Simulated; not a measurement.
# Run report: H2S, single-point calculation

System: H2S.
Method: RKS B2PLYP (frozen core)/def2-TZVPP.

The geometry comes from this level: PBE0-D4/def2-TZVP.

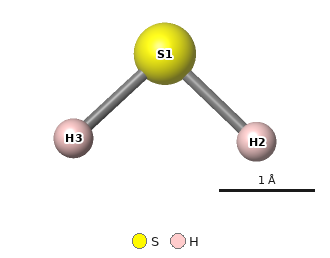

The input geometry (ball-and-stick view, seen at a tilt; atoms are numbered from 1 in the order of the input).

### Key numbers

- outcome: converged
- total energy: −10864.8175 eV
- mean-field energy: −10863.1012 eV
- SCF solution under orbital rotations: stable
- hardware: 8 threads of Arm Neoverse V2, 23 GiB of memory available, shared host
- peak memory: 0.47 GiB

### Input
```yaml
crystal:
  periodic: [false, false, false]
  atoms:
    - {symbol: S, position_ang: [1.993853, 0.695447, 2.118444]}
    - {symbol: H, position_ang: [1.486223, 1.070773, 0.935023]}
    - {symbol: H, position_ang: [0.811077, 0.841759, 2.734072]}
basis:
  gaussian: {orbitals: def2-TZVPP}
hamiltonian: {xc: {name: B2PLYP}}
```

Launched with:
```bash
dft run in.yaml --threads 8 --pin off --events-out ev --progress --plain --max-ram 19148MiB
```

### Output
```
Functional definition: B2PLYP
  name "B2PLYP"
  cite "Grimme, J. Chem. Phys. 124, 034108 (2006) doi:10.1063/1.2148954"
  cite "Becke, Phys. Rev. A 38, 3098 (1988) doi:10.1103/PhysRevA.38.3098"
  cite "Lee, Yang & Parr, Phys. Rev. B 37, 785 (1988) doi:10.1103/PhysRevB.37.785"
  parameter a = 0.53
  parameter c = 0.27
  exchange = (1 - a)*b88_x + a*exact_x
  correlation = (1 - c)*lyp_c + c*(mp2_os + mp2_ss)
386 factors; integrals over basis functions are off by at most 8.8e-4 eV
mean field evaluation 1: about -10862.7527 eV, gradient 1.0e1 eV
mean field evaluation 2: about -10862.7529 eV, gradient 1.0e1 eV
mean field evaluation 4: about -10863.0996 eV, gradient 6.7e-1 eV
mean field evaluation 8: about -10863.1011 eV, gradient 1.1e-2 eV
mean field evaluation 16: about -10863.1011 eV, gradient 4.2e-6 eV
mean field -10863.10110328 eV, -399.2116022713 hartree, gradient 4.2e-6 eV, S^2 0.000000; 0 other end points of the search recorded, 0 dependent functions left out
5 core orbitals not correlated: weight in the atoms' cores, before any rotation towards them, 1.000 or more for the frozen orbitals, at most 0.000 for the correlated occupied ones
reference -10863.10120318 eV, -399.2116059423 hartree; 4, 4 occupied and 61, 61 virtual orbitals, 386 factors
second order -6.35673058 eV of doubles, -0.00000000 eV of singles
Total energy: -10864.81752043 eV, -399.2746794380 hartree
```

Time and hardware: the run behind this (3 atoms in its input) took 0.2 s (wall time) on 8 threads of Arm Neoverse V2. The machine was shared, and the program was a development build.
